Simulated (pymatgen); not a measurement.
# BaZn: powder lines of still and of vibrating atoms

BaZn in the cubic space group Pm3̄m; a = 4.079 Å (computed by DFT). The lines were computed for Cu Kα₁ radiation (1.5406 Å) by kinematic theory, once with the atoms at rest and then with B factors that average 0.67 Å², 1.33 Å² and 2.66 Å². Each pattern is scaled to its strongest line; the right panel compares each line with its height for atoms at rest, relative to the line at the lowest angle.

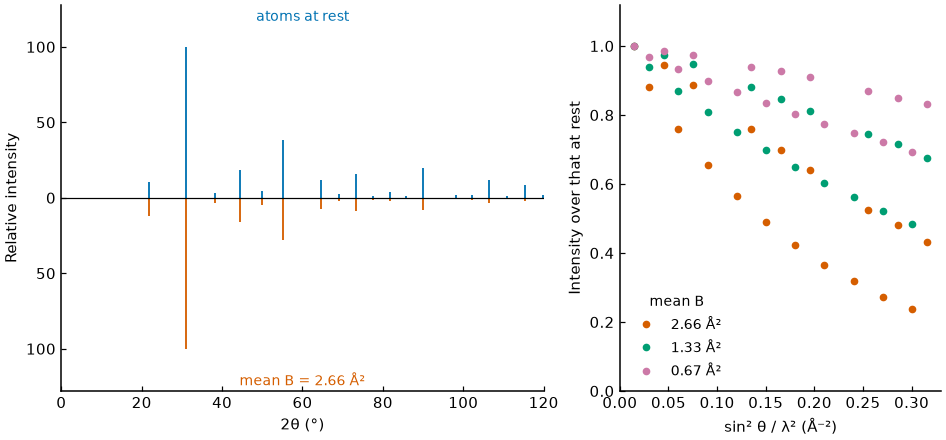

Thermal motion leaves every line where it is and weakens it by exp(−2B sin² θ/λ²), the more the higher the angle. (421) at 119.88°, the line at the highest angle that all runs share, keeps 43 % of its intensity when B averages 2.66 Å², measured against (100) at 21.77°. The formula with that mean B gives 20 %. The difference comes from the atoms' unlike B factors, which weigh differently in each line. Whether BaZn takes this structure at room conditions isn't tested here.

Measured cost of the runs behind these results (pymatgen, X-ray powder pattern, BaZn): 4 runs, 1.1 to 1.2 s each, on 1 thread of AMD EPYC 9R45 (Zen 5), shared host.
